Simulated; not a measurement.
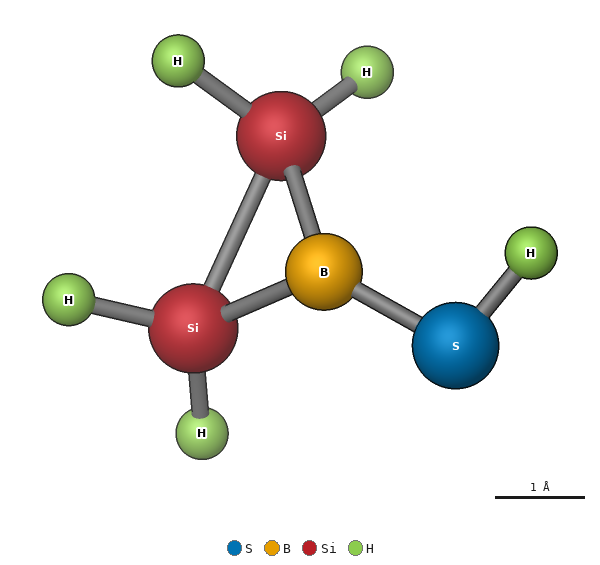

**Figure 1.** The input geometry (ball-and-stick view, seen at a tilt).

**Run report: BSi$_{2}$H$_{5}$S, molecular dynamics (part 1 of 3)**

System: BSi$_{2}$H$_{5}$S.
Method: RKS BLYP/6-31G*.

The geometry comes from this level: PBE0-D4/def2-TZVP. Figures and captions count atoms from 1; the log counts them from 0 in places.

## Input file
```yaml
crystal:
  periodic: [false, false, false]
  atoms:
    - {symbol: S, position_ang: [-1.089228, 0.997836, -2.006080]}
    - {symbol: B, position_ang: [-0.533988, 0.592767, -0.390315]}
    - {symbol: Si, position_ang: [1.279301, 0.674884, 0.341050]}
    - {symbol: Si, position_ang: [-0.342244, -1.031779, 0.672561]}
    - {symbol: H, position_ang: [-2.119266, 0.138369, -2.144292]}
    - {symbol: H, position_ang: [1.484911, 1.147588, 1.732126]}
    - {symbol: H, position_ang: [2.501678, 0.793780, -0.493199]}
    - {symbol: H, position_ang: [-0.538084, -0.961613, 2.141297]}
    - {symbol: H, position_ang: [-0.554481, -2.398133, 0.129755]}
basis:
  gaussian: {orbitals: "6-31G*"}
hamiltonian: {xc: {name: BLYP}}
md: {timestep: 1 fs, n_steps: 50, ensemble: nve, temperature: 1000, initial_velocities: maxwell_boltzmann, seed: 327}
```

Hardware: 2 threads of Arm Neoverse V2, 23 GiB of memory available, shared host.

Command:
```bash
dft run in.yaml --threads 2 --pin off --events-out ev --progress --plain --max-ram 4352MiB
```

## The program's output
```
Functional definition: BLYP
  name "BLYP"
  cite "Becke, Phys. Rev. A 38, 3098 (1988) doi:10.1103/PhysRevA.38.3098"
  cite "Lee, Yang & Parr, Phys. Rev. B 37, 785 (1988) doi:10.1103/PhysRevB.37.785"
  parameter beta = 0.0042
  parameter a = 0.04918
  parameter b = 0.132
  parameter c = 0.2533
  parameter d = 0.349
  exchange = b88_x(beta = beta)
  correlation = lyp_c(a = a, b = b, c = c, d = d)
983 factors; their error is unknown
mean field evaluation 1: about -27341.0640 eV, gradient 3.1e1 eV
mean field evaluation 2: about -27333.5698 eV, gradient 5.3e1 eV
mean field evaluation 4: about -27344.6104 eV, gradient 3.1e0 eV
mean field evaluation 8: about -27344.5566 eV, gradient 1.7e-1 eV
mean field evaluation 16: about -27344.5567 eV, gradient 5.8e-5 eV
mean field -27344.55671146 eV, -1004.8939243398 hartree, gradient 5.8e-5 eV, S^2 0.000000; 0 other end points of the search recorded, 0 dependent functions left out
the calculation of the forces begins
reference -27344.55707585 eV, -1004.8939377310 hartree; 27, 27 occupied and 55, 55 virtual orbitals, 983 factors
md step     0: t =     0.00 fs  T =  1000.0 K  F+E_penalty+E_count = -27344.55671146 eV  E_kin = 0.904820 eV  conserved = -27343.65189146 eV  (27 SCF iters)
these checks for a lower state are left out or cut short: starts, cluster_reference, orbital_swaps, neighbouring_geometries, increment
983 factors; their error is unknown
mean field -27344.45875937 eV, -1004.8903246671 hartree, gradient 1.9e-5 eV, S^2 0.000000; 0 other end points of the search recorded, 0 dependent functions left out
the calculation of the forces begins
reference -27344.45912314 eV, -1004.8903380352 hartree; 27, 27 occupied and 55, 55 virtual orbitals, 983 factors
md step     1: t =     1.00 fs  T =   896.2 K  F+E_penalty+E_count = -27344.45875937 eV  E_kin = 0.810921 eV  conserved = -27343.64783877 eV  (30 SCF iters)
[... from here on the SCF iterations and repeated set-up lines of each step are left out, up to the last step ...]
md step     2: t =     2.00 fs  T =   727.1 K  F+E_penalty+E_count = -27344.29482001 eV  E_kin = 0.657930 eV  conserved = -27343.63689039 eV  (30 SCF iters)
md step     3: t =     3.00 fs  T =   653.0 K  F+E_penalty+E_count = -27344.22490862 eV  E_kin = 0.590880 eV  conserved = -27343.63402876 eV  (30 SCF iters)
md step     4: t =     4.00 fs  T =   717.5 K  F+E_penalty+E_count = -27344.29152619 eV  E_kin = 0.649236 eV  conserved = -27343.64228983 eV  (30 SCF iters)
md step     5: t =     5.00 fs  T =   805.4 K  F+E_penalty+E_count = -27344.37719087 eV  E_kin = 0.728723 eV  conserved = -27343.64846764 eV  (30 SCF iters)
md step     6: t =     6.00 fs  T =   808.5 K  F+E_penalty+E_count = -27344.37938624 eV  E_kin = 0.731543 eV  conserved = -27343.64784348 eV  (30 SCF iters)
md step     7: t =     7.00 fs  T =   716.9 K  F+E_penalty+E_count = -27344.29280619 eV  E_kin = 0.648690 eV  conserved = -27343.64411574 eV  (30 SCF iters)
md step     8: t =     8.00 fs  T =   580.6 K  F+E_penalty+E_count = -27344.16601508 eV  E_kin = 0.525375 eV  conserved = -27343.64063970 eV  (30 SCF iters)
md step     9: t =     9.00 fs  T =   455.2 K  F+E_penalty+E_count = -27344.05036028 eV  E_kin = 0.411913 eV  conserved = -27343.63844689 eV  (30 SCF iters)
md step    10: t =    10.00 fs  T =   378.9 K  F+E_penalty+E_count = -27343.98028117 eV  E_kin = 0.342810 eV  conserved = -27343.63747092 eV  (30 SCF iters)
md step    11: t =    11.00 fs  T =   368.7 K  F+E_penalty+E_count = -27343.97136103 eV  E_kin = 0.333593 eV  conserved = -27343.63776754 eV  (31 SCF iters)
md step    12: t =    12.00 fs  T =   418.4 K  F+E_penalty+E_count = -27344.01843769 eV  E_kin = 0.378536 eV  conserved = -27343.63990132 eV  (30 SCF iters)
md step    13: t =    13.00 fs  T =   491.5 K  F+E_penalty+E_count = -27344.08863691 eV  E_kin = 0.444680 eV  conserved = -27343.64395695 eV  (30 SCF iters)
md step    14: t =    14.00 fs  T =   527.9 K  F+E_penalty+E_count = -27344.12488382 eV  E_kin = 0.477637 eV  conserved = -27343.64724684 eV  (30 SCF iters)
md step    15: t =    15.00 fs  T =   491.4 K  F+E_penalty+E_count = -27344.08946936 eV  E_kin = 0.444584 eV  conserved = -27343.64488543 eV  (30 SCF iters)
md step    16: t =    16.00 fs  T =   427.3 K  F+E_penalty+E_count = -27344.02604228 eV  E_kin = 0.386673 eV  conserved = -27343.63936954 eV  (30 SCF iters)
md step    17: t =    17.00 fs  T =   413.9 K  F+E_penalty+E_count = -27344.01458513 eV  E_kin = 0.374475 eV  conserved = -27343.64011042 eV  (30 SCF iters)
md step    18: t =    18.00 fs  T =   451.0 K  F+E_penalty+E_count = -27344.05139307 eV  E_kin = 0.408032 eV  conserved = -27343.64336084 eV  (28 SCF iters)
md step    19: t =    19.00 fs  T =   492.7 K  F+E_penalty+E_count = -27344.08936232 eV  E_kin = 0.445827 eV  conserved = -27343.64353490 eV  (30 SCF iters)
md step    20: t =    20.00 fs  T =   520.5 K  F+E_penalty+E_count = -27344.11442241 eV  E_kin = 0.470967 eV  conserved = -27343.64345537 eV  (31 SCF iters)
md step    21: t =    21.00 fs  T =   528.5 K  F+E_penalty+E_count = -27344.12160430 eV  E_kin = 0.478179 eV  conserved = -27343.64342522 eV  (30 SCF iters)
md step    22: t =    22.00 fs  T =   515.3 K  F+E_penalty+E_count = -27344.10842977 eV  E_kin = 0.466209 eV  conserved = -27343.64222043 eV  (30 SCF iters)
md step    23: t =    23.00 fs  T =   496.2 K  F+E_penalty+E_count = -27344.08945994 eV  E_kin = 0.448957 eV  conserved = -27343.64050252 eV  (30 SCF iters)
md step    24: t =    24.00 fs  T =   495.6 K  F+E_penalty+E_count = -27344.08796543 eV  E_kin = 0.448458 eV  conserved = -27343.63950700 eV  (30 SCF iters)
md step    25: t =    25.00 fs  T =   527.8 K  F+E_penalty+E_count = -27344.11758930 eV  E_kin = 0.477604 eV  conserved = -27343.63998539 eV  (30 SCF iters)
md step    26: t =    26.00 fs  T =   583.7 K  F+E_penalty+E_count = -27344.17032231 eV  E_kin = 0.528110 eV  conserved = -27343.64221274 eV  (30 SCF iters)
md step    27: t =    27.00 fs  T =   628.5 K  F+E_penalty+E_count = -27344.21387671 eV  E_kin = 0.568664 eV  conserved = -27343.64521275 eV  (30 SCF iters)
md step    28: t =    28.00 fs  T =   625.5 K  F+E_penalty+E_count = -27344.21106445 eV  E_kin = 0.565999 eV  conserved = -27343.64506576 eV  (30 SCF iters)
md step    29: t =    29.00 fs  T =   594.4 K  F+E_penalty+E_count = -27344.17694613 eV  E_kin = 0.537810 eV  conserved = -27343.63913608 eV  (30 SCF iters)
md step    30: t =    30.00 fs  T =   621.1 K  F+E_penalty+E_count = -27344.19937442 eV  E_kin = 0.562001 eV  conserved = -27343.63737372 eV  (30 SCF iters)
md step    31: t =    31.00 fs  T =   722.0 K  F+E_penalty+E_count = -27344.29948336 eV  E_kin = 0.653278 eV  conserved = -27343.64620487 eV  (30 SCF iters)
md step    32: t =    32.00 fs  T =   779.8 K  F+E_penalty+E_count = -27344.35691201 eV  E_kin = 0.705596 eV  conserved = -27343.65131556 eV  (30 SCF iters)
md step    33: t =    33.00 fs  T =   715.9 K  F+E_penalty+E_count = -27344.29404322 eV  E_kin = 0.647766 eV  conserved = -27343.64627722 eV  (29 SCF iters)
md step    34: t =    34.00 fs  T =   591.6 K  F+E_penalty+E_count = -27344.17455793 eV  E_kin = 0.535292 eV  conserved = -27343.63926560 eV  (30 SCF iters)
md step    35: t =    35.00 fs  T =   507.8 K  F+E_penalty+E_count = -27344.09717651 eV  E_kin = 0.459477 eV  conserved = -27343.63769902 eV  (30 SCF iters)
md step    36: t =    36.00 fs  T =   494.9 K  F+E_penalty+E_count = -27344.08789534 eV  E_kin = 0.447756 eV  conserved = -27343.64013961 eV  (30 SCF iters)
md step    37: t =    37.00 fs  T =   519.7 K  F+E_penalty+E_count = -27344.11228721 eV  E_kin = 0.470227 eV  conserved = -27343.64206065 eV  (29 SCF iters)
md step    38: t =    38.00 fs  T =   546.3 K  F+E_penalty+E_count = -27344.13709498 eV  E_kin = 0.494271 eV  conserved = -27343.64282447 eV  (30 SCF iters)
md step    39: t =    39.00 fs  T =   553.0 K  F+E_penalty+E_count = -27344.14458217 eV  E_kin = 0.500405 eV  conserved = -27343.64417733 eV  (30 SCF iters)
md step    40: t =    40.00 fs  T =   514.9 K  F+E_penalty+E_count = -27344.11228329 eV  E_kin = 0.465893 eV  conserved = -27343.64638998 eV  (30 SCF iters)
md step    41: t =    41.00 fs  T =   406.6 K  F+E_penalty+E_count = -27344.01380026 eV  E_kin = 0.367932 eV  conserved = -27343.64586858 eV  (30 SCF iters)
md step    42: t =    42.00 fs  T =   258.3 K  F+E_penalty+E_count = -27343.87215707 eV  E_kin = 0.233676 eV  conserved = -27343.63848139 eV  (30 SCF iters)
md step    43: t =    43.00 fs  T =   187.7 K  F+E_penalty+E_count = -27343.80229689 eV  E_kin = 0.169824 eV  conserved = -27343.63247301 eV  (30 SCF iters)
md step    44: t =    44.00 fs  T =   272.4 K  F+E_penalty+E_count = -27343.88576220 eV  E_kin = 0.246476 eV  conserved = -27343.63928642 eV  (30 SCF iters)
md step    45: t =    45.00 fs  T =   418.4 K  F+E_penalty+E_count = -27344.02714586 eV  E_kin = 0.378602 eV  conserved = -27343.64854354 eV  (30 SCF iters)
md step    46: t =    46.00 fs  T =   480.7 K  F+E_penalty+E_count = -27344.08533088 eV  E_kin = 0.434973 eV  conserved = -27343.65035813 eV  (30 SCF iters)
md step    47: t =    47.00 fs  T =   414.9 K  F+E_penalty+E_count = -27344.02199946 eV  E_kin = 0.375411 eV  conserved = -27343.64658832 eV  (30 SCF iters)
md step    48: t =    48.00 fs  T =   278.5 K  F+E_penalty+E_count = -27343.89213940 eV  E_kin = 0.251991 eV  conserved = -27343.64014820 eV  (30 SCF iters)
md step    49: t =    49.00 fs  T =   176.5 K  F+E_penalty+E_count = -27343.79472112 eV  E_kin = 0.159720 eV  conserved = -27343.63500144 eV  (31 SCF iters)
these checks for a lower state are left out or cut short: starts, cluster_reference, orbital_swaps, neighbouring_geometries, increment
983 factors; their error is unknown
mean field -27343.80657003 eV, -1004.8663571508 hartree, gradient 2.2e-5 eV, S^2 0.000000; 0 other end points of the search recorded, 0 dependent functions left out
the calculation of the forces begins
reference -27343.80693294 eV, -1004.8663704874 hartree; 27, 27 occupied and 55, 55 virtual orbitals, 983 factors
983 factors; their error is unknown
mean field evaluation 416: about -27343.8066 eV, gradient 4.0e-2 eV
mean field -27343.80657003 eV, -1004.8663571508 hartree, gradient 2.1e-5 eV, S^2 0.000000; 1 other end points of the search recorded, 0 dependent functions left out
the calculation of the forces begins
reference -27343.80693294 eV, -1004.8663704874 hartree; 27, 27 occupied and 55, 55 virtual orbitals, 983 factors
md step    50: t =    50.00 fs  T =   188.9 K  F+E_penalty+E_count = -27343.80657003 eV  E_kin = 0.170899 eV  conserved = -27343.63567103 eV  (29 SCF iters)
```

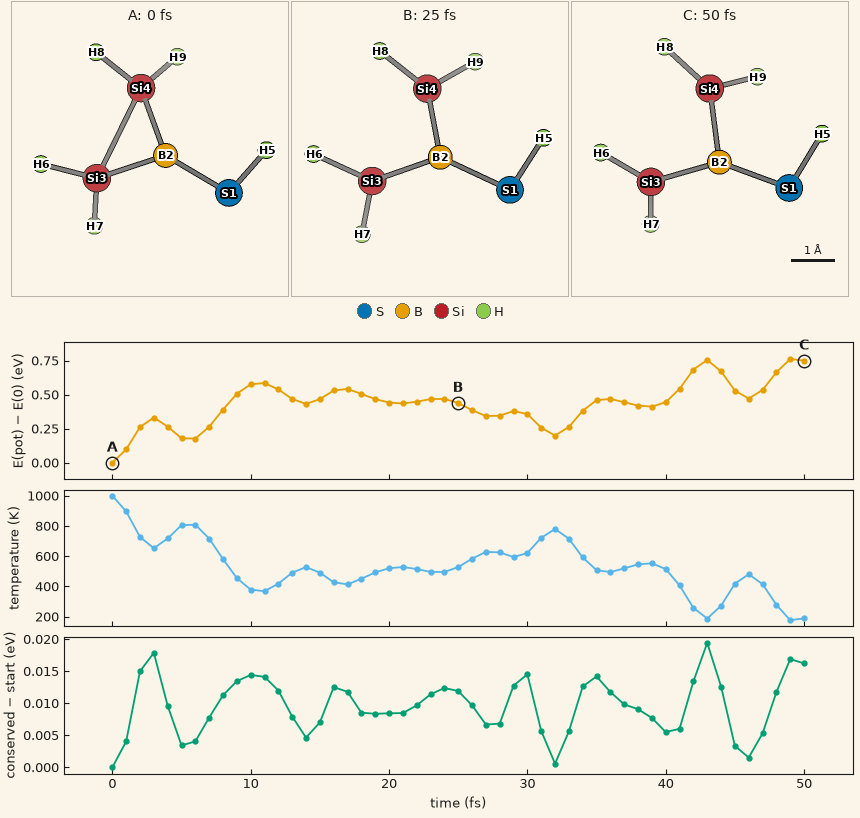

**Figure 2.** Frames of the molecular dynamics (ball-and-stick, seen at a tilt) above the curves, on which the letters mark them. The trajectory kept here has 51 frames over 50 fs. The temperature starts at 1000 K, ranges from 177 to 1000 K and averages 485 K over the second half. The potential energy ends 0.750 eV above its first value. The conserved quantity stays within 0.019 eV. After an unweighted best fit of the last frame on the first, the root-mean-square displacement is 0.35 Å.

```
Total energy: -27343.80693294 eV, -1004.8663704874 hartree
Atom 0 at    -1.132769     0.872955    -1.955035 Å, force    -1.546196    -1.042091    -0.518546 eV/Å
Atom 1 at    -0.310965     0.674414    -0.384161 Å, force    -0.709973    -0.055476     0.788290 eV/Å
Atom 2 at     1.389269     0.796912     0.409960 Å, force     0.860323    -0.089399    -3.267040 eV/Å
Atom 3 at    -0.509454    -0.993306     0.560164 Å, force     0.174153    -1.096967     0.266903 eV/Å
Atom 4 at    -2.222624    -0.156879    -1.840172 Å, force     1.614117     1.541513    -0.131463 eV/Å
Atom 5 at     1.678055     0.669845     1.752995 Å, force     0.320873    -0.118698     2.479266 eV/Å
Atom 6 at     2.662654     0.644012    -0.451275 Å, force    -0.512514     0.276406     0.475975 eV/Å
Atom 7 at    -0.101766    -1.691875     1.845916 Å, force    -0.106334     0.607278    -0.064660 eV/Å
Atom 8 at    -0.653581    -2.120700    -0.419650 Å, force    -0.094449    -0.022565    -0.028724 eV/Å
Dipole moment:    -0.031086    -0.073118     0.169132 e Å
```

## Trajectory as extended XYZ (Å, eV, eV/Å), 51 frames, from step=0 to step=50
```
9
Properties=species:S:1:pos:R:3:forces:R:3 step=0 time_fs=0.0 energy=-27344.55671 temperature=1000.0
S    -1.0892    0.9978   -2.0061    0.1066   0.4880  -0.5792
B    -0.5340    0.5928   -0.3903    0.0483   0.0194   0.4067
Si    1.2793    0.6749    0.3411    0.2285   0.2073  -0.0080
Si   -0.3422   -1.0318    0.6726   -0.1753  -0.2269   0.0759
H    -2.1193    0.1384   -2.1443   -0.4324  -0.3139  -0.1291
H     1.4849    1.1476    1.7321    0.0835   0.0873   0.1763
H     2.5017    0.7938   -0.4932    0.2105   0.0117  -0.0945
H    -0.5381   -0.9616    2.1413   -0.0449  -0.0481   0.2041
H    -0.5545   -2.3981    0.1298   -0.0248  -0.2249  -0.0523
9
Properties=species:S:1:pos:R:3:forces:R:3 step=1 time_fs=1.0 energy=-27344.45876 temperature=896.2
S    -1.0913    0.9907   -2.0041    1.3208   1.5520  -0.4813
B    -0.5411    0.6015   -0.3821    0.1809  -0.0325   0.3596
Si    1.2868    0.6759    0.3443    0.2377  -0.0497  -1.1609
Si   -0.3445   -1.0300    0.6649   -0.2239  -0.2870   0.3412
H    -2.0930    0.1817   -2.1552   -1.6018  -1.3061  -0.2262
H     1.4737    1.1335    1.6899    0.2122   0.3917   1.1371
H     2.5367    0.8323   -0.4858   -0.1409  -0.0613   0.0924
H    -0.5634   -0.9695    2.1421    0.0209  -0.0207   0.0364
H    -0.5829   -2.4035    0.1465   -0.0058  -0.1864  -0.0983
9
Properties=species:S:1:pos:R:3:forces:R:3 step=2 time_fs=2.0 energy=-27344.29482 temperature=727.1
S    -1.0930    0.9840   -2.0023    2.2697   2.3294  -0.3646
B    -0.5480    0.6102   -0.3736    0.2846  -0.0802   0.2831
Si    1.2945    0.6769    0.3471    0.2402  -0.2783  -2.2019
Si   -0.3469   -1.0283    0.6575   -0.2852  -0.3866   0.5946
H    -2.0821    0.2125   -2.1682   -2.4943  -2.0175  -0.3163
H     1.4646    1.1232    1.6587    0.3153   0.6718   2.0205
H     2.5703    0.8703   -0.4775   -0.4445  -0.1404   0.2442
H    -0.5885   -0.9775    2.1433    0.0915   0.0069  -0.1286
H    -0.6114   -2.4106    0.1624    0.0228  -0.1051  -0.1311
9
Properties=species:S:1:pos:R:3:forces:R:3 step=3 time_fs=3.0 energy=-27344.22491 temperature=653.0
S    -1.0940    0.9780   -2.0005    2.3103   2.3543  -0.3522
B    -0.5546    0.6188   -0.3649    0.3614  -0.1214   0.1816
Si    1.3022    0.6778    0.3491    0.2492  -0.3660  -2.7450
Si   -0.3494   -1.0267    0.6502   -0.3505  -0.5091   0.8156
H    -2.0951    0.2241   -2.1842   -2.4725  -1.9851  -0.2789
H     1.4585    1.1193    1.6467    0.3491   0.8035   2.4568
H     2.5997    0.9070   -0.4669   -0.6675  -0.2152   0.3433
H    -0.6127   -0.9855    2.1432    0.1607   0.0338  -0.2644
H    -0.6397   -2.4188    0.1769    0.0597   0.0052  -0.1568
9
Properties=species:S:1:pos:R:3:forces:R:3 step=4 time_fs=4.0 energy=-27344.29153 temperature=717.5
S    -1.0943    0.9728   -1.9989    1.4393   1.6964  -0.4818
B    -0.5609    0.6274   -0.3559    0.4167  -0.1539   0.0601
Si    1.3099    0.6786    0.3502    0.2670  -0.2438  -2.5557
Si   -0.3520   -1.0253    0.6432   -0.4103  -0.6339   0.9911
H    -2.1318    0.2166   -2.2030   -1.5381  -1.2806  -0.0791
H     1.4557    1.1231    1.6583    0.2990   0.7091   2.2154
H     2.6227    0.9415   -0.4530   -0.7978  -0.2774   0.3850
H    -0.6354   -0.9932    2.1407    0.2227   0.0590  -0.3534
H    -0.6674   -2.4269    0.1900    0.1015   0.1250  -0.1815
```

Run time: the run behind this (9 atoms in its input) took 79 s of wall time on 2 threads of Arm Neoverse V2. The machine was shared, and the program was a development build.
